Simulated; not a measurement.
# Geometry relaxation of TiO2 (part 1 of 3)

System: TiO2 (9 atoms in the cell).
Method: DFT PBEsol, scalar-relativistic, plane waves, PAW, no spin polarisation.

The structure derives from an entry of the Crystallography Open Database. Figures and captions count atoms from 1; the log counts them from 0 in places.

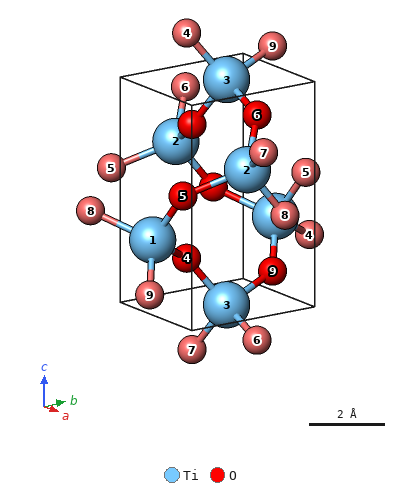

The structure as given in the input (ball-and-stick view of the cell of the calculation, seen slightly off an axis; neighbours outside the cell are drawn fainter; atoms are numbered from 1 in the order of the input). An atom can appear more than once, as a periodic image.

### Input file
```yaml
crystal:
  lattice:
    - [5.2909998218, 0.0, 0.0]
    - [-2.6454999109, 4.5821402571, 0.0]
    - [0.0, 0.0, 6.133]
  atoms:
    - { symbol: Ti, position: [0.453, 0.0, 0.3333333333] }
    - { symbol: Ti, position: [0.0, 0.453, 0.6666666667] }
    - { symbol: Ti, position: [0.547, 0.547, 0.0] }
    - { symbol: O, position: [0.408, 0.303, 0.215] }
    - { symbol: O, position: [0.697, 0.105, 0.5483333333] }
    - { symbol: O, position: [0.895, 0.592, 0.8816666667] }
    - { symbol: O, position: [0.303, 0.408, 0.785] }
    - { symbol: O, position: [0.105, 0.697, 0.4516666667] }
    - { symbol: O, position: [0.592, 0.895, 0.1183333333] }
basis:
  ecutwfc: 420
kpoints:
  mp_grid: { grid: [6, 6, 4] }
hamiltonian:
  xc: pbesol
scf:
  occupations: { method: gaussian, width: 0.1 }
output:
  forces: true
  stress: true
  eigenvalues: true
relax:
  adjacent_minimum: "off"
  f_tol: 0.05
  max_steps: 80
  cell: { stress_tol: 0.5 }
```

Command:
```bash
dft run input.yaml --threads 4 --pin off --max-ram 10240MiB --backend cpu --events-out ev --progress --plain --runs-dir out
```

### Log
```
Engine: dft, x86_64-unknown-linux-gnu
Pseudopotentials: kind: paw
Pseudopotential: Ti, paw, valence charge 12, recommended cutoff 420 eV (normal), Ti.paw
Pseudopotential: O, paw, valence charge 6, recommended cutoff 420 eV (normal), O.paw
Functional definition: PBEsol
  exchange = pbesol_x
  correlation = pbesol_c
Crystal: 9 atoms, lattice volume = 148.689 Å³
Basis set: ecut = 420 eV, 2943 PW (Γ), exchange–correlation on 72×72×90 points (8 copies of the dense FFT grid, shifted against one another)
Bands: 45, of which v1, the nominal top of the filled ones, is band 36 counted from 1 (35 counted from 0)
Symmetry: 6 space group operations
Space group: P3121 (ITA 152), of the structure as read, at distance tolerance 5.3e-5 Å
k-points: 24 of 144 (time reversal used)
Non-local potential: Ti, projectors of the file, l = 0: 3, l = 1: 2, l = 2: 3, l = 3: 1
Non-local potential: O, projectors of the file, l = 0: 2, l = 1: 2, l = 2: 1
PAW form: soft (Blöchl's): semilocal exchange-correlation on the pseudo side does not see the compensation charge
PAW frozen core: Ti, regenerated for the run's functional, and the local potential with it (the file was generated under x = pbe(κ = 0.804, μ = 0.2195149727645171), c = pbe(β = 0.06672455060314922))
PAW frozen core: O, regenerated for the run's functional, and the local potential with it (the file was generated under x = pbe(κ = 0.804, μ = 0.2195149727645171), c = pbe(β = 0.06672455060314922))
PAW one-centre angular grid: Ti, 590 points (default); XC on 64 Gauss nodes
PAW one-centre angular grid: O, 110 points (default); XC on 64 Gauss nodes
Initial density: superposition of atomic densities (neutral atoms: chi_scale 0, normalization atom), corrected by the library's trained network
Initial wavefunctions: pseudopotential atomic-orbital guess
Functional: x = pbesol(κ = 0.804, μ = 0.12345679012345678), c = pbesol(β = 0.046)
SCF iter   1: F=—  HF=-10797.925957 eV  |F-HF|=—  |Δ(HF+E_count)|=         —  Δρ=1.20e-2  dr2=1.75e-1  ethr=1.77e-3  ⟨swp⟩=5.1  Hψ=4250  notcnv=0
preconditioner: auto → Resta (q_TF=auto, 2.418 Å⁻¹)  ε∞=5.4  [insulator: Δε(μ)=3.651 eV  Ē_g=10.080 eV  σ=0.100 eV  W_gap=1.00  n_scr=28 (ndim 8)  ℏωp=21.1 eV  f_vac=0.244  D(μ)=0.00/eV (n_scr^D=0)  ε∞_Penn≈5.4]
SCF iter   2: F=—  HF=-10797.899935 eV  |F-HF|=—  |Δ(HF+E_count)|=   2.60e-2  Δρ=6.32e-3  dr2=4.99e-2  ethr=2.43e-4  ⟨swp⟩=2.0  Hψ=1941  notcnv=0  defer=72
SCF iter   3: F=—  HF=-10797.890583 eV  |F-HF|=—  |Δ(HF+E_count)|=   9.35e-3  Δρ=1.76e-3  dr2=2.65e-3  ethr=6.93e-5  ⟨swp⟩=2.0  Hψ=1584  notcnv=0  defer=72
SCF iter   4: F=—  HF=-10797.890729 eV  |F-HF|=—  |Δ(HF+E_count)|=   1.46e-4  Δρ=4.12e-4  dr2=1.92e-4  ethr=3.68e-6  ⟨swp⟩=2.5  Hψ=1859  notcnv=0  defer=72
SCF iter   5: F=—  HF=-10797.890828 eV  |F-HF|=—  |Δ(HF+E_count)|=   9.85e-5  Δρ=1.18e-4  dr2=1.90e-5  ethr=2.66e-7  ⟨swp⟩=2.0  Hψ=1414  notcnv=0  defer=72
SCF iter   6: F=—  HF=-10797.890812 eV  |F-HF|=—  |Δ(HF+E_count)|=   1.53e-5  Δρ=3.07e-5  dr2=1.70e-6  ethr=2.64e-8  ⟨swp⟩=2.2  Hψ=1880  notcnv=0  defer=72
SCF iter   7: F=—  HF=-10797.890813 eV  |F-HF|=—  |Δ(HF+E_count)|=   9.25e-7  Δρ=1.02e-5  dr2=1.50e-7  ethr=2.37e-9  ⟨swp⟩=2.0  Hψ=1405  notcnv=0  defer=72
SCF iter   8: F=-10797.890813 eV  HF=-10797.890813 eV  |F-HF|=4.94e-9  |Δ(HF+E_count)|=   7.89e-8  Δρ=1.86e-6  dr2=5.92e-9  ethr=1.39e-10  ⟨swp⟩=9.1  Hψ=3970  notcnv=0
SCF 1 converged in 8 iterations: F = -10797.890813 eV  dr2 = 5.92e-9
  greatest PAW one-centre occupation: 0.999 electrons in one spin orbital (limit 2), on the Ti atom at site 2 (counted from 0), in its partial waves of l = 0
relax step   1: F+E_penalty+E_count = -10797.89081339 eV  Δ(F+E_penalty+E_count) = +0.000e0 eV  max|allowed force component| = 2.088e0 eV/Å  Δτ_max = 0.0000 Å  P = +3.299 GPa  Ω = 148.689 Å³  (8 SCF iters, dr2 threshold 1.00e-7 eV, accepted)
Crystal: 9 atoms, lattice volume = 152.661 Å³
Basis set: ecut = 420 eV, 2979 PW (Γ), exchange–correlation on 72×72×90 points (8 copies of the dense FFT grid, shifted against one another)
Initial density: handed on by an earlier stage of this run
Initial wavefunctions: those handed on with the density
iter 1 solved again at ethr=6.22e-5 eV; its pass at ethr=3.10e-3 eV (dr2=4.48e-2 eV) is discarded
SCF iter   1: F=—  HF=-10798.185543 eV  |F-HF|=—  |Δ(HF+E_count)|=         —  Δρ=6.94e-3  dr2=4.47e-2  ethr=6.22e-5  ⟨swp⟩=1.0  Hψ=6113  notcnv=0
preconditioner: auto → Resta (q_TF=auto, 2.407 Å⁻¹)  ε∞=5.2  [insulator: Δε(μ)=3.776 eV  Ē_g=10.118 eV  σ=0.100 eV  W_gap=1.00  n_scr=28 (ndim 8)  ℏωp=20.8 eV  f_vac=0.266  D(μ)=0.00/eV (n_scr^D=0)  ε∞_Penn≈5.2]
SCF iter   2: F=—  HF=-10798.181202 eV  |F-HF|=—  |Δ(HF+E_count)|=   4.34e-3  Δρ=3.92e-3  dr2=1.49e-2  ethr=6.21e-5  ⟨swp⟩=1.0  Hψ=1080  notcnv=0
SCF iter   3: F=—  HF=-10798.183803 eV  |F-HF|=—  |Δ(HF+E_count)|=   2.60e-3  Δρ=3.49e-3  dr2=1.80e-2  ethr=2.07e-5  ⟨swp⟩=2.0  Hψ=1666  notcnv=0
SCF iter   4: F=—  HF=-10798.180689 eV  |F-HF|=—  |Δ(HF+E_count)|=   3.11e-3  Δρ=4.26e-4  dr2=3.18e-4  ethr=2.07e-5  ⟨swp⟩=2.1  Hψ=1432  notcnv=0
SCF iter   5: F=—  HF=-10798.180970 eV  |F-HF|=—  |Δ(HF+E_count)|=   2.81e-4  Δρ=2.13e-4  dr2=8.32e-5  ethr=4.42e-7  ⟨swp⟩=2.2  Hψ=1648  notcnv=0
SCF iter   6: F=—  HF=-10798.181048 eV  |F-HF|=—  |Δ(HF+E_count)|=   7.80e-5  Δρ=5.70e-5  dr2=6.95e-6  ethr=1.16e-7  ⟨swp⟩=2.0  Hψ=1512  notcnv=0
SCF iter   7: F=-10798.181053 eV  HF=-10798.181053 eV  |F-HF|=1.50e-7  |Δ(HF+E_count)|=   5.14e-6  Δρ=1.64e-5  dr2=5.13e-7  ethr=1.25e-9  ⟨swp⟩=4.3  Hψ=4728  notcnv=0
SCF 2 converged in 7 iterations: F = -10798.181053 eV  dr2 = 5.13e-7
relax step   2: F+E_penalty+E_count = -10798.18105343 eV  Δ(F+E_penalty+E_count) = -2.902e-1 eV  max|allowed force component| = 1.450e0 eV/Å  Δτ_max = 0.0582 Å  P = +0.806 GPa  Ω = 152.661 Å³  energy of the carried Pulay correction = -1.215e-2 eV  (7 SCF iters, dr2 threshold 9.00e-7 eV, accepted)
Crystal: 9 atoms, lattice volume = 160.977 Å³
Basis set: ecut = 420 eV, 3153 PW (Γ), exchange–correlation on 72×72×90 points (8 copies of the dense FFT grid, shifted against one another)
iter 1 solved again at ethr=3.53e-4 eV; its pass at ethr=3.10e-3 eV (dr2=2.54e-1 eV) is discarded
SCF iter   1: F=—  HF=-10798.393358 eV  |F-HF|=—  |Δ(HF+E_count)|=         —  Δρ=1.63e-2  dr2=2.54e-1  ethr=3.53e-4  ⟨swp⟩=1.0  Hψ=6570  notcnv=0
preconditioner: auto → Resta (q_TF=auto, 2.386 Å⁻¹)  ε∞=4.9  [insulator: Δε(μ)=3.620 eV  Ē_g=10.214 eV  σ=0.100 eV  W_gap=1.00  n_scr=28 (ndim 8)  ℏωp=20.3 eV  f_vac=0.307  D(μ)=0.00/eV (n_scr^D=0)  ε∞_Penn≈4.9]
SCF iter   2: F=—  HF=-10798.364626 eV  |F-HF|=—  |Δ(HF+E_count)|=   2.87e-2  Δρ=9.20e-3  dr2=8.72e-2  ethr=3.53e-4  ⟨swp⟩=1.0  Hψ=1080  notcnv=0
SCF iter   3: F=—  HF=-10798.368822 eV  |F-HF|=—  |Δ(HF+E_count)|=   4.20e-3  Δρ=6.27e-3  dr2=6.01e-2  ethr=1.21e-4  ⟨swp⟩=2.0  Hψ=1747  notcnv=0
SCF iter   4: F=—  HF=-10798.358266 eV  |F-HF|=—  |Δ(HF+E_count)|=   1.06e-2  Δρ=8.33e-4  dr2=9.11e-4  ethr=8.35e-5  ⟨swp⟩=2.1  Hψ=1727  notcnv=0
SCF iter   5: F=—  HF=-10798.359365 eV  |F-HF|=—  |Δ(HF+E_count)|=   1.10e-3  Δρ=2.79e-4  dr2=1.43e-4  ethr=1.27e-6  ⟨swp⟩=2.6  Hψ=1912  notcnv=0
SCF iter   6: F=—  HF=-10798.359468 eV  |F-HF|=—  |Δ(HF+E_count)|=   1.03e-4  Δρ=6.40e-5  dr2=1.12e-5  ethr=1.99e-7  ⟨swp⟩=2.0  Hψ=1512  notcnv=0
SCF iter   7: F=—  HF=-10798.359486 eV  |F-HF|=—  |Δ(HF+E_count)|=   1.77e-5  Δρ=2.70e-5  dr2=2.06e-6  ethr=1.56e-8  ⟨swp⟩=2.0  Hψ=1508  notcnv=0
SCF iter   8: F=-10798.359489 eV  HF=-10798.359489 eV  |F-HF|=2.70e-7  |Δ(HF+E_count)|=   2.82e-6  Δρ=7.54e-6  dr2=1.80e-7  ethr=1.25e-9  ⟨swp⟩=6.2  Hψ=4578  notcnv=0
SCF 3 converged in 8 iterations: F = -10798.359489 eV  dr2 = 1.80e-7
  greatest PAW one-centre occupation: 0.999 electrons in one spin orbital (limit 2), on the Ti atom at site 1 (counted from 0), in its partial waves of l = 0
relax step   3: F+E_penalty+E_count = -10798.35948907 eV  Δ(F+E_penalty+E_count) = -1.784e-1 eV  max|allowed force component| = 2.522e-1 eV/Å  Δτ_max = 0.1847 Å  P = +2.350 GPa  Ω = 160.977 Å³  energy of the carried Pulay correction = -3.659e-2 eV  (8 SCF iters, dr2 threshold 9.00e-7 eV, accepted)
Crystal: 9 atoms, lattice volume = 168.953 Å³
Basis set: ecut = 420 eV, 3297 PW (Γ), exchange–correlation on 72×72×90 points (8 copies of the dense FFT grid, shifted against one another)
iter 1 solved again at ethr=1.51e-4 eV; its pass at ethr=3.10e-3 eV (dr2=1.09e-1 eV) is discarded
SCF iter   1: F=—  HF=-10798.353857 eV  |F-HF|=—  |Δ(HF+E_count)|=         —  Δρ=1.13e-2  dr2=1.09e-1  ethr=1.51e-4  ⟨swp⟩=1.0  Hψ=6409  notcnv=0
preconditioner: auto → Resta (q_TF=auto, 2.367 Å⁻¹)  ε∞=4.9  [insulator: Δε(μ)=3.535 eV  Ē_g=10.032 eV  σ=0.100 eV  W_gap=1.00  n_scr=28 (ndim 8)  ℏωp=19.8 eV  f_vac=0.331  D(μ)=0.00/eV (n_scr^D=0)  ε∞_Penn≈4.9]
SCF iter   2: F=—  HF=-10798.343124 eV  |F-HF|=—  |Δ(HF+E_count)|=   1.07e-2  Δρ=5.85e-3  dr2=3.53e-2  ethr=1.51e-4  ⟨swp⟩=2.0  Hψ=1493  notcnv=0
SCF iter   3: F=—  HF=-10798.343541 eV  |F-HF|=—  |Δ(HF+E_count)|=   4.17e-4  Δρ=3.41e-3  dr2=1.48e-2  ethr=4.90e-5  ⟨swp⟩=2.0  Hψ=1726  notcnv=0
SCF iter   4: F=—  HF=-10798.343550 eV  |F-HF|=—  |Δ(HF+E_count)|=   8.78e-6  Δρ=5.92e-4  dr2=8.24e-4  ethr=2.06e-5  ⟨swp⟩=2.0  Hψ=1436  notcnv=0
SCF iter   5: F=—  HF=-10798.344126 eV  |F-HF|=—  |Δ(HF+E_count)|=   5.76e-4  Δρ=2.10e-4  dr2=9.65e-5  ethr=1.14e-6  ⟨swp⟩=2.0  Hψ=1488  notcnv=0
SCF iter   6: F=—  HF=-10798.344294 eV  |F-HF|=—  |Δ(HF+E_count)|=   1.68e-4  Δρ=4.28e-5  dr2=6.58e-6  ethr=1.34e-7  ⟨swp⟩=2.0  Hψ=1507  notcnv=0
SCF iter   7: F=-10798.344308 eV  HF=-10798.344307 eV  |F-HF|=7.74e-7  |Δ(HF+E_count)|=   1.29e-5  Δρ=1.44e-5  dr2=5.44e-7  ethr=1.25e-9  ⟨swp⟩=5.0  Hψ=5109  notcnv=0
SCF 4 converged in 7 iterations: F = -10798.344308 eV  dr2 = 5.44e-7
relax step   4: F+E_penalty+E_count = -10798.34430769 eV  Δ(F+E_penalty+E_count) = +1.518e-2 eV  max|allowed force component| = 5.113e-2 eV/Å  Δτ_max = 0.0832 Å  P = -1.576 GPa  Ω = 168.953 Å³  energy of the carried Pulay correction = -5.883e-2 eV  (7 SCF iters, dr2 threshold 9.00e-7 eV, accepted)
Crystal: 9 atoms, lattice volume = 162.290 Å³
Basis set: ecut = 420 eV, 3171 PW (Γ), exchange–correlation on 72×72×90 points (8 copies of the dense FFT grid, shifted against one another)
iter 1 solved again at ethr=8.96e-5 eV; its pass at ethr=3.10e-3 eV (dr2=6.45e-2 eV) is discarded
SCF iter   1: F=—  HF=-10798.388900 eV  |F-HF|=—  |Δ(HF+E_count)|=         —  Δρ=8.96e-3  dr2=6.48e-2  ethr=8.96e-5  ⟨swp⟩=1.0  Hψ=6114  notcnv=0
preconditioner: auto → Resta (q_TF=auto, 2.383 Å⁻¹)  ε∞=5.0  [insulator: Δε(μ)=3.668 eV  Ē_g=10.155 eV  σ=0.100 eV  W_gap=1.00  n_scr=28 (ndim 8)  ℏωp=20.2 eV  f_vac=0.293  D(μ)=0.00/eV (n_scr^D=0)  ε∞_Penn≈5.0]
SCF iter   2: F=—  HF=-10798.383836 eV  |F-HF|=—  |Δ(HF+E_count)|=   5.06e-3  Δρ=4.97e-3  dr2=2.11e-2  ethr=8.96e-5  ⟨swp⟩=2.4  Hψ=1525  notcnv=0
SCF iter   3: F=—  HF=-10798.384651 eV  |F-HF|=—  |Δ(HF+E_count)|=   8.14e-4  Δρ=2.80e-3  dr2=1.09e-2  ethr=2.94e-5  ⟨swp⟩=2.0  Hψ=1698  notcnv=0
SCF iter   4: F=—  HF=-10798.384099 eV  |F-HF|=—  |Δ(HF+E_count)|=   5.52e-4  Δρ=3.97e-4  dr2=3.08e-4  ethr=1.51e-5  ⟨swp⟩=2.2  Hψ=1475  notcnv=0
SCF iter   5: F=—  HF=-10798.384371 eV  |F-HF|=—  |Δ(HF+E_count)|=   2.72e-4  Δρ=1.54e-4  dr2=4.23e-5  ethr=4.27e-7  ⟨swp⟩=2.0  Hψ=1524  notcnv=0
SCF iter   6: F=—  HF=-10798.384458 eV  |F-HF|=—  |Δ(HF+E_count)|=   8.70e-5  Δρ=3.11e-5  dr2=3.22e-6  ethr=5.87e-8  ⟨swp⟩=2.0  Hψ=1518  notcnv=0
SCF iter   7: F=-10798.384464 eV  HF=-10798.384464 eV  |F-HF|=4.28e-7  |Δ(HF+E_count)|=   6.11e-6  Δρ=1.02e-5  dr2=2.84e-7  ethr=1.25e-9  ⟨swp⟩=6.6  Hψ=4486  notcnv=0
SCF 5 converged in 7 iterations: F = -10798.384464 eV  dr2 = 2.84e-7
  greatest PAW one-centre occupation: 0.999 electrons in one spin orbital (limit 2), on the Ti atom at site 0 (counted from 0), in its partial waves of l = 0
relax step   5: F+E_penalty+E_count = -10798.38446410 eV  Δ(F+E_penalty+E_count) = -4.016e-2 eV  max|allowed force component| = 1.394e-1 eV/Å  Δτ_max = 0.0833 Å  P = +0.530 GPa  Ω = 162.290 Å³  energy of the carried Pulay correction = -4.033e-2 eV  (7 SCF iters, dr2 threshold 9.00e-7 eV, accepted)
Crystal: 9 atoms, lattice volume = 160.819 Å³
Basis set: ecut = 420 eV, 3147 PW (Γ), exchange–correlation on 72×72×90 points (8 copies of the dense FFT grid, shifted against one another)
iter 1 solved again at ethr=9.98e-6 eV; its pass at ethr=3.10e-3 eV (dr2=7.18e-3 eV) is discarded
SCF iter   1: F=—  HF=-10798.396384 eV  |F-HF|=—  |Δ(HF+E_count)|=         —  Δρ=2.66e-3  dr2=7.18e-3  ethr=9.98e-6  ⟨swp⟩=1.9  Hψ=5204  notcnv=0
preconditioner: auto → Resta (q_TF=auto, 2.386 Å⁻¹)  ε∞=5.0  [insulator: Δε(μ)=3.652 eV  Ē_g=10.126 eV  σ=0.100 eV  W_gap=1.00  n_scr=28 (ndim 8)  ℏωp=20.3 eV  f_vac=0.294  D(μ)=0.00/eV (n_scr^D=0)  ε∞_Penn≈5.0]
SCF iter   2: F=—  HF=-10798.395739 eV  |F-HF|=—  |Δ(HF+E_count)|=   6.45e-4  Δρ=1.55e-3  dr2=2.44e-3  ethr=9.97e-6  ⟨swp⟩=2.0  Hψ=1242  notcnv=0
SCF iter   3: F=—  HF=-10798.395754 eV  |F-HF|=—  |Δ(HF+E_count)|=   1.45e-5  Δρ=1.03e-3  dr2=1.69e-3  ethr=3.39e-6  ⟨swp⟩=2.0  Hψ=1500  notcnv=0
SCF iter   4: F=—  HF=-10798.395521 eV  |F-HF|=—  |Δ(HF+E_count)|=   2.33e-4  Δρ=1.32e-4  dr2=2.64e-5  ethr=2.34e-6  ⟨swp⟩=2.1  Hψ=1399  notcnv=0
SCF iter   5: F=—  HF=-10798.395514 eV  |F-HF|=—  |Δ(HF+E_count)|=   6.26e-6  Δρ=3.45e-5  dr2=2.51e-6  ethr=3.67e-8  ⟨swp⟩=2.0  Hψ=1574  notcnv=0
SCF iter   6: F=-10798.395518 eV  HF=-10798.395518 eV  |F-HF|=3.23e-7  |Δ(HF+E_count)|=   3.40e-6  Δρ=1.01e-5  dr2=2.43e-7  ethr=1.25e-9  ⟨swp⟩=6.1  Hψ=4636  notcnv=0
SCF 6 converged in 6 iterations: F = -10798.395518 eV  dr2 = 2.43e-7
relax step   6: F+E_penalty+E_count = -10798.39551811 eV  Δ(F+E_penalty+E_count) = -1.105e-2 eV  max|allowed force component| = 8.382e-2 eV/Å  Δτ_max = 0.0344 Å  P = +0.192 GPa  Ω = 160.819 Å³  energy of the carried Pulay correction = -3.614e-2 eV  (6 SCF iters, dr2 threshold 9.00e-7 eV, accepted)
Crystal: 9 atoms, lattice volume = 158.773 Å³
Basis set: ecut = 420 eV, 3087 PW (Γ), exchange–correlation on 72×72×90 points (8 copies of the dense FFT grid, shifted against one another)
iter 1 solved again at ethr=1.61e-5 eV; its pass at ethr=3.10e-3 eV (dr2=1.16e-2 eV) is discarded
```
